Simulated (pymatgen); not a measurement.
# Ti₂AlN: X-ray powder diffraction

Ti₂AlN (space group P6₃/mmc, No. 194), with a = 2.980 Å and c = 13.624 Å (computed by DFT). This is a computed pattern, not a measured one: kinematic X-ray intensities for Cu Kα₁ radiation (1.5406 Å) from 5° to 105°, with B factors of 0.6 to 1.0 Å² and neutral spherical atoms. Lines under 1 % of the strongest are left out.

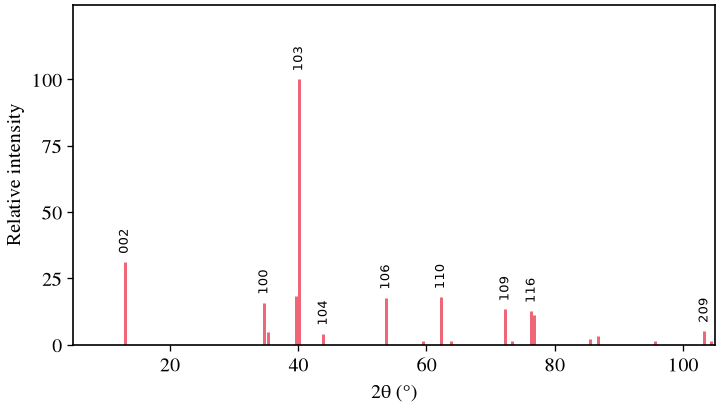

(103) dominates at 2θ = 40.16° (d = 2.244 Å). The next strongest, (002) at 12.98°, reaches 31 % of it. The first line, (002) at 12.98°, comes from the widest-spaced planes that reflect noticeably, 6.812 Å apart. The lines (002) and (006) are orders of reflection by the same planes, stacked along the long c axis.

The nine strongest lines:

```
2θ (°)  d (Å)  hkl  planes  relative intensity
 12.98  6.812  002       2                  31
 34.73  2.581  100       6                  16
 39.66  2.271  006       2                  18
 40.16  2.244  103      12                 100
 53.72  1.705  106      12                  18
 62.26  1.490  110       6                  18
 72.30  1.306  109      12                  13
 76.39  1.246  116      12                  13
 76.72  1.241  203      12                  11
```

The run (pymatgen, X-ray powder pattern, Ti2AlN) took 2.5 s on 1 thread of Arm Neoverse N1, shared host.
